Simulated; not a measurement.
# BaO₂: electron bands

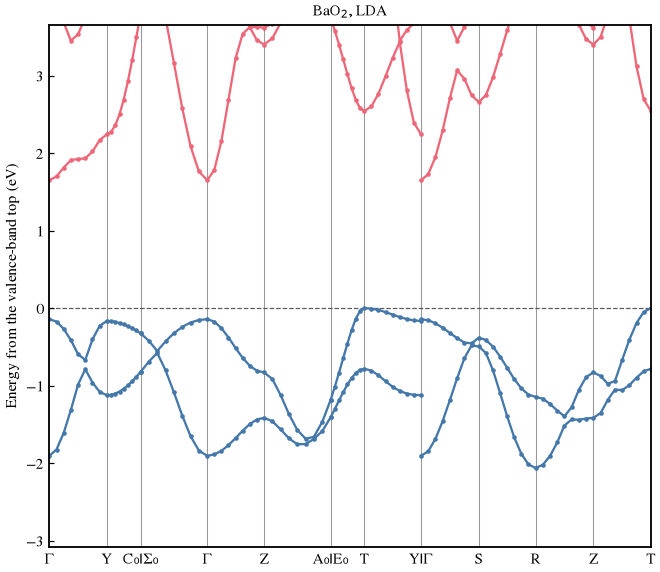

BaO₂, orthorhombic, space group Cmmm (No. 65), with a = 3.909 Å, b = 6.816 Å and c = 3.460 Å. The bands below were calculated with the LDA functional (a plane-wave cutoff of 420 eV and 8 × 8 × 8 k-points). Dots are the computed points. Zero is the top of the valence band.

Along this path the valence-band top lies at T and the conduction-band bottom at Γ. The gap between them is 1.65 eV and indirect; the smallest vertical gap is 1.79 eV, at Γ. The uppermost set of filled bands, two in number, spans 2.1 eV on these lines. LDA as a rule gives too small a gap, so the measured one is probably larger. Spin–orbit coupling isn't included. The run says nothing on whether this crystal structure is the stable one.

What the underlying runs cost (LDA, BaO2, 3 atoms, k-mesh 8×8×8, cutoff 420 eV), all on 4 threads of Arm Neoverse V1, shared host:

| run | dense mesh | wall time |
| --- | --- | --- |
| relaxation of atoms | – | 6 s |
| SCF, dense-mesh levels and bands, from a saved state | 12×12×12 | 4.3 s |
